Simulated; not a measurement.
# Cu3Au (Pm-3m): phonon-mediated transition temperature, part 2 of 2

What Tc do the phonons of Cu3Au (Pm-3m) give, and how does it depend on μ*? The cell shown first is a relaxed one, from steps not shown here.

DFT PBE, scalar-relativistic, plane waves, PAW; PAW set soft_1.

So far, log mean phonon energy ħω_log (meV): step 2 (electron–phonon run: q 2×2×2, k 6×6×6, scattering 8×8×8) 13.5.

## 3. Coupling and resistivity: q 3×3×3, k 9×9×9, scattering 12×12×12

The next rung changes the q mesh, which sets the reach of the force constants and couplings; the k mesh of the density and its response; the scattering mesh, which samples the Fermi surface.

input.yaml reads:

```yaml
crystal:
  lattice:
    - [3.7827407672, 0.0, 0.0]
    - [0.0, 3.7827407672, 0.0]
    - [0.0, 0.0, 3.7827407672]
  atoms:
    - { symbol: Cu, position: [0.0, 0.5, 0.5] }
    - { symbol: Cu, position: [0.5, 0.0, 0.5] }
    - { symbol: Cu, position: [0.5, 0.5, 0.0] }
    - { symbol: Au, position: [0.0, 0.0, 0.0] }
kpoints:
  mp_grid: { grid: [9, 9, 9] }
hamiltonian:
  xc: pbe
  pseudopotentials: { kind: paw, paw: { folder: soft_1 } }
scf:
  occupations: { method: methfessel_paxton, width: 0.2 }
output:
  eigenvalues: true
phonons:
  method: dfpt
  qmesh: [3, 3, 3]
  temperatures: { t_max: 1000, t_step: 50 }
  qpath:
    path:
      - [[0.0, 0.0, 0.0], [0.0, 0.5, 0.0], [0.5, 0.5, 0.0], [0.0, 0.0, 0.0], [0.5, 0.5, 0.5], [0.0, 0.5, 0.0]]
      - [[0.5, 0.5, 0.5], [0.5, 0.5, 0.0]]
    npoints: 10
  electrical_resistivity:
    mesh: [12, 12, 12]
    temperatures: [20.0, 50.0, 77.0, 100.0, 150.0, 200.0, 300.0, 400.0, 600.0, 800.0]
  superconductivity: { mesh: [12, 12, 12] }
```

Command:

```console
dft run input.yaml --threads 4 --pin off --max-ram 12288MiB --backend cpu --events-out ev --progress --plain --runs-dir out
```

Numbers of over 12 decimals in the logs are rounded to 6 here.

What it wrote:

```text
[...]
Crystal: 4 atoms, lattice volume = 54.128 Å³
Basis set: ecut = 420 eV, 1021 PW (Γ), exchange–correlation on 54×54×54 points (8 copies of the dense FFT grid, shifted against one another)
Bands: 46, of which v1, the nominal top of the filled ones, is band 38 counted from 1 (37 counted from 0)
Symmetry: 48 space group operations
k-points: 35 of 729
[...]
SCF iter   1: F=—  HF=-33032.536569 eV  |F-HF|=—  |Δ(HF+E_count)|=         —  Δρ=1.87e-1  dr2=3.24e1  ethr=3.10e-3  ⟨swp⟩=5.0  Hψ=4967  notcnv=0  defer=1
[...]
SCF iter  13: F=-33026.936976 eV  HF=-33026.936976 eV  |F-HF|=7.28e-12  |Δ(HF+E_count)|=  7.28e-12  S|Δr|=    0.00e0  Δρ=7.08e-8  dr2=1.39e-12  ethr=1.00e-12  ⟨swp⟩=11.1  Hψ=7749  notcnv=0
SCF 1 converged in 13 iterations: F = -33026.936976 eV  dr2 = 1.39e-12
[...]
SCF iter   4: F=-33026.936976 eV  HF=-33026.936976 eV  |F-HF|=1.46e-11  |Δ(HF+E_count)|=  7.28e-12  S|Δr|=    0.00e0  Δρ=1.17e-7  dr2=3.90e-12  ethr=1.00e-12  ⟨swp⟩=3.2  Hψ=3768  notcnv=0
SCF 2 converged in 4 iterations: F = -33026.936976 eV  dr2 = 3.90e-12
[...]
NSCF: frozen V_eff on 35 k-points
[...]
SCF iter   1: F=—  HF=-33032.536569 eV  |F-HF|=—  |Δ(HF+E_count)|=         —  Δρ=1.87e-1  dr2=3.24e1  ethr=3.10e-3  ⟨swp⟩=5.0  Hψ=4967  notcnv=0  defer=1
[...]
SCF iter  13: F=-33026.936976 eV  HF=-33026.936976 eV  |F-HF|=7.28e-12  |Δ(HF+E_count)|=  7.28e-12  S|Δr|=    0.00e0  Δρ=7.12e-8  dr2=1.41e-12  ethr=1.00e-12  ⟨swp⟩=2.3  Hψ=3113  notcnv=0
SCF 3 converged in 13 iterations: F = -33026.936976 eV  dr2 = 1.41e-12
[...]
SCF converged after 13 iterations
[...]
Free energy (F): -33026.936976 eV
[...]
Internal energy: -33026.940453 eV  (E = F + TS)
E sigma→0 (E₀):  -33026.937845 eV
Entropy (-TS):   0.003477 eV (0.869 meV/atom)
Fermi energy:    17.106114 eV
[...]
--- Band table (eV; the first three rows and the last of 35) ---
  k-point 0: bands = [... 34 lower, 15.7759, 15.7759, 15.7759, 18.3949, 18.3949, 18.3949, 22.9331, 24.4012, ... 4 higher]
  k-point 1: bands = [... 34 lower, 15.6430, 15.6578, 15.7758, 17.5689, 18.8274, 18.8274, 23.2741, 24.3562, ... 4 higher]
  k-point 2: bands = [... 34 lower, 15.4624, 15.6580, 15.7754, 16.0790, 19.8103, 19.8103, 23.5821, 24.2327, ... 4 higher]
  k-point 34: bands = [... 34 lower, 15.5669, 15.5669, 15.5936, 16.5647, 16.5647, 16.5936, 19.8117, 21.2003, ... 4 higher]
[...]
ASR residual: 3.956e-5 → 0.000e0 eV/Å²; symmetrization residual: 1.188e-7 eV/Å²
  ASR residual per site (eV/Å²): 2.71e-5 2.71e-5 2.71e-5 3.96e-5
[...]
--- Phonons (arbitrary-q DFPT): 4 irreducible q on the 3×3×3 mesh ---
[...]
interpolated dispersion: 62 rows × 12 modes
[...]
--- Electrical resistivity: potentials and phonons of a 3×3×3 supercell ---
[...]
at the Fermi level of each mesh (of a tensor a third of its trace):
[...]
12×12×12                     0.5326              5.7121    0.1422    0.1507          13.302
          6×6×6                     0.7733              4.8264    0.1832    0.2271          13.840
          3×3×3                     1.8268              6.1145    0.3332    0.5073          14.882
  resistivity on the deck's mesh, µΩ·cm:
[...]
20.00     1.5520e-2              no     1.5520e-2     1.5520e-2     1.5520e-2       2.7928e-2         1.7991e-2
     50.00     3.4600e-1              no     3.4600e-1     3.4600e-1     3.4600e-1       4.3435e-1         3.4888e-1
     77.00     8.7216e-1              no     8.7216e-1     8.7216e-1     8.7216e-1       9.8476e-1         8.7401e-1
    100.00      1.3516e0              no      1.3516e0      1.3516e0      1.3516e0        1.4723e0          1.3568e0
    150.00      2.3660e0              no      2.3660e0      2.3660e0      2.3660e0        2.5124e0          2.3823e0
    200.00      3.3423e0              no      3.3423e0      3.3423e0      3.3423e0        3.5281e0          3.3698e0
    300.00      5.2587e0              no      5.2587e0      5.2587e0      5.2587e0        5.5394e0          5.3060e0
    400.00      7.1623e0              no      7.1623e0      7.1623e0      7.1623e0        7.5429e0          7.2271e0
    600.00      1.0885e1              no      1.0885e1      1.0885e1      1.0885e1        1.1474e1          1.0985e1
    800.00      1.4431e1              no      1.4431e1      1.4431e1      1.4431e1        1.5259e1          1.4575e1
[...]
Hall coefficient in a weak field at 20 K (a third of the trace): 5.439e-11 m³/C (as a tensor it moves by 12.1 % between the two finest meshes); by each state's relaxation time: 6.732e-11 m³/C; by a constant relaxation time: (none: it, or that of a finer mesh, parts from a neighbouring mesh's by over half of the finer one's)
[...]
vibrations of 27 cells: unjudged by the run; compare a larger repeat
[...]
--- Superconductivity: potentials and phonons of a 3×3×3 supercell ---
           mesh         λ    ħω_log (meV)  μ* declared at (meV)
       12×12×12    0.1422          13.302               15.585
          6×6×6    0.1832          13.840               15.815
          3×3×3    0.3332          14.882               16.664
  λ by the species' shares of the modes' patterns: Cu 0.0980, Au 0.0442
[...]
0.08      0.000         0.000    none_found    none_found    none_found    none_found     none_found
      0.10      0.000         0.000    none_found    none_found    none_found    none_found     none_found
      0.12      0.000         0.000    none_found    none_found    none_found    none_found     none_found
      0.13      0.000         0.000    none_found    none_found    none_found    none_found     none_found
      0.14          -             -    none_found    none_found    none_found    none_found     none_found
      0.16          -             -    none_found    none_found    none_found    none_found     none_found
      0.20          -             -    none_found    none_found    none_found    none_found     none_found
  none_found: no transition down to 0.1 K
[...]
vibrations of 27 cells: unjudged by the run; compare a larger repeat
[...]
```

Elapsed: 13 min, on 4 threads of Intel Xeon Platinum 8488C (Sapphire Rapids), shared host; peak memory 8.2 GiB; 49 min of CPU time.

This step gave:

- zero point energy: 0.1005 eV/cell
- highest frequency, solved or plainly interpolated: 216.9 cm⁻¹
- Debye temperature (second moment): 266 K
- resistivity at 300 K: 5.259 μΩ cm
- coupling constant λ: 0.1422
- density of states at the Fermi level: 0.5326 states/eV a spin and cell
- log mean phonon energy ħω_log: 13.3 meV
- transport coupling constant λ_tr: 0.1507, 0.1507, 0.1507 (xx, yy, zz)
- Drude plasma energy: 5.712, 5.712, 5.712 eV (xx, yy, zz)
- resistivity times mean free path: 13.94, 13.94, 13.94 × 10⁻¹⁶ Ω m² (xx, yy, zz)
- second-moment phonon energy ħω₂: 15.59 meV

An empty cell: under 1 mK by a formula, or no transition down to the floor of the Eliashberg search. Transition temperatures:

| μ* | McMillan Tc (K) | Allen–Dynes Tc (K) |
| --- | --- | --- |
| 0.08 | - | - |
| 0.1 | - | - |
| 0.12 | - | - |
| 0.13 | - | - |
| 0.14 | - | - |
| 0.16 | - | - |
| 0.2 | - | - |

The Eliashberg function α²F has structure finer than the step of the table below, so its rows give means over 1 meV, whole bins alone (the curve runs from 0.105 to 26.9 meV). Peaks (meV: height): α²F 8.7: 0.0627, 12.3: 0.144, 17.8: 0.0621, 18.4: 0.0798, 20.1: 0.158, 24.1: 0.109; α²F tr 8.5: 0.0806, 12.3: 0.143, 17.8: 0.065, 18.6: 0.0835, 20.1: 0.184, 24.1: 0.0973.

The Eliashberg function α²F by phonon energy; means over each step:

| phonon energy (meV) | α²F | α²F tr |
| --- | --- | --- |
| 1 | 2.4e-5 | 0 |
| 2 | 5.7e-4 | 2.5e-4 |
| 3 | 0.00156 | 8.2e-4 |
| 4 | 0.00286 | 0.00184 |
| 5 | 0.00440 | 0.00342 |
| 6 | 0.00684 | 0.00623 |
| 7 | 0.0109 | 0.0116 |
| 8 | 0.0293 | 0.0377 |
| 9 | 0.0530 | 0.0658 |
| 10 | 0.0386 | 0.0512 |
| 11 | 0.0473 | 0.0558 |
| 12 | 0.115 | 0.121 |
| 13 | 0.0879 | 0.0911 |
| 14 | 0.0471 | 0.0523 |
| 15 | 0.0171 | 0.0150 |
| 16 | 0.0158 | 0.0129 |
| 17 | 0.0340 | 0.0389 |
| 18 | 0.0534 | 0.0560 |
| 19 | 0.0643 | 0.0688 |
| 20 | 0.109 | 0.117 |
| 21 | 0.0629 | 0.0574 |
| 22 | 0.0134 | 0.0105 |
| 23 | 0.0605 | 0.0495 |
| 24 | 0.0964 | 0.0860 |
| 25 | 0.0432 | 0.0424 |
| 26 | 0.0157 | 0.0187 |

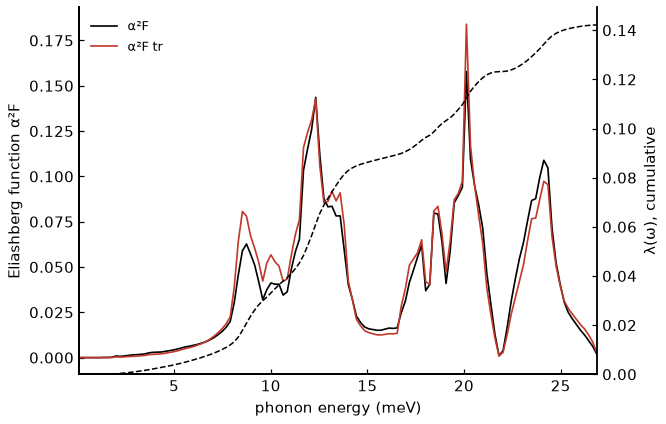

Eliashberg function α²F, plotted against phonon energy. The dashed line is the running λ.

The Eliashberg function α²F has structure finer than the step of the table below, so its rows give means over 1 meV, whole bins alone (the curve runs from 0.105 to 26.9 meV). Peaks (meV: height): α²F 8.7: 0.0627, 12.3: 0.144, 17.8: 0.0621, 18.4: 0.0798, 20.1: 0.158, 24.1: 0.109; Cu 12.3: 0.0724, 17.8: 0.0603, 18.4: 0.0779, 20.1: 0.155, 24.1: 0.0928; Au 8.7: 0.0447, 12.3: 0.0712, 24.1: 0.0161.

Table of Eliashberg function α²F by phonon energy; means over each step:

| phonon energy (meV) | α²F | Cu | Au |
| --- | --- | --- | --- |
| 1 | 2.4e-5 | 0 | 6.5e-6 |
| 2 | 5.7e-4 | 2.6e-4 | 3.0e-4 |
| 3 | 0.00156 | 7.7e-4 | 8.1e-4 |
| 4 | 0.00286 | 0.00136 | 0.00149 |
| 5 | 0.00440 | 0.00207 | 0.00234 |
| 6 | 0.00684 | 0.00310 | 0.00373 |
| 7 | 0.0109 | 0.00464 | 0.00625 |
| 8 | 0.0293 | 0.00983 | 0.0195 |
| 9 | 0.0530 | 0.0155 | 0.0375 |
| 10 | 0.0386 | 0.0201 | 0.0186 |
| 11 | 0.0473 | 0.0293 | 0.0180 |
| 12 | 0.115 | 0.0598 | 0.0555 |
| 13 | 0.0879 | 0.0617 | 0.0262 |
| 14 | 0.0471 | 0.0391 | 0.00794 |
| 15 | 0.0171 | 0.0160 | 0.00108 |
| 16 | 0.0158 | 0.0145 | 0.00129 |
| 17 | 0.0340 | 0.0325 | 0.00153 |
| 18 | 0.0534 | 0.0520 | 0.00146 |
| 19 | 0.0643 | 0.0629 | 0.00140 |
| 20 | 0.109 | 0.106 | 0.00238 |
| 21 | 0.0629 | 0.0599 | 0.00302 |
| 22 | 0.0134 | 0.0121 | 0.00136 |
| 23 | 0.0605 | 0.0532 | 0.00731 |
| 24 | 0.0964 | 0.0821 | 0.0143 |
| 25 | 0.0432 | 0.0360 | 0.00718 |
| 26 | 0.0157 | 0.0127 | 0.00298 |

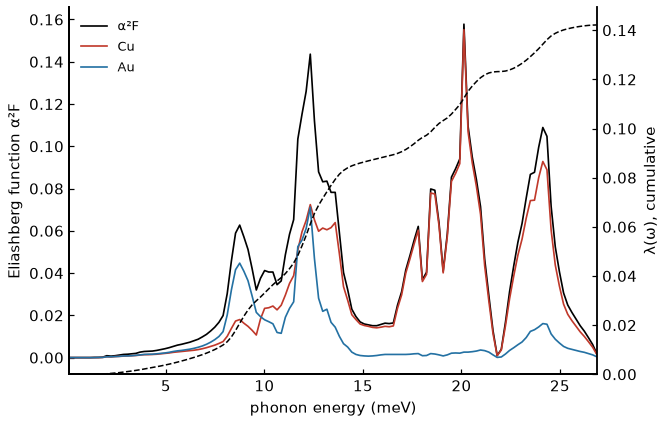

Eliashberg function α²F against phonon energy. The dashed line is the running λ.

## 4. Outcome

```json
{
 "meshes": "q 3×3×3, k 9×9×9, scattering 12×12×12",
 "coupling constant λ": "0.142",
 "log mean phonon energy ħω_log": "13.3 meV"
}
```

In words: In the last run (PBE, q 3×3×3, k 9×9×9, scattering 12×12×12), with λ = 0.14 and ħω_log = 13.3 meV, Tc at μ* = 0.13 is under 1 mK by the formulas. In that run Allen and Dynes's formula gives no transition above 0.05 K at μ* = 0.10 or more. By the run's own test λ is not converged in the fine mesh: it moves by 29 % between the two finest. The run's transport test calls it not converged in the mesh; ρ(300 K) moves by 91 % in the component that moves most. Over the runs, λ takes the values 0.180 and 0.142, in the order shown. No spin–orbit coupling, which matters for Au. μ* is a typed number, phonons are harmonic, and spin fluctuations are left out; with λ this near or under μ*(1 + 0.62 λ), the formulas give Tc only to its order of magnitude, or none.

[Logs are printed without paths, hosts, clocks, repeated set-up lines and the standing remarks that a program may print on its own settings, such as how far it seeks lower states.]

[Hosts, paths, dates, database ids (printed as entryN), source tags and the programs' standing remarks are cut or masked in the printed files.]
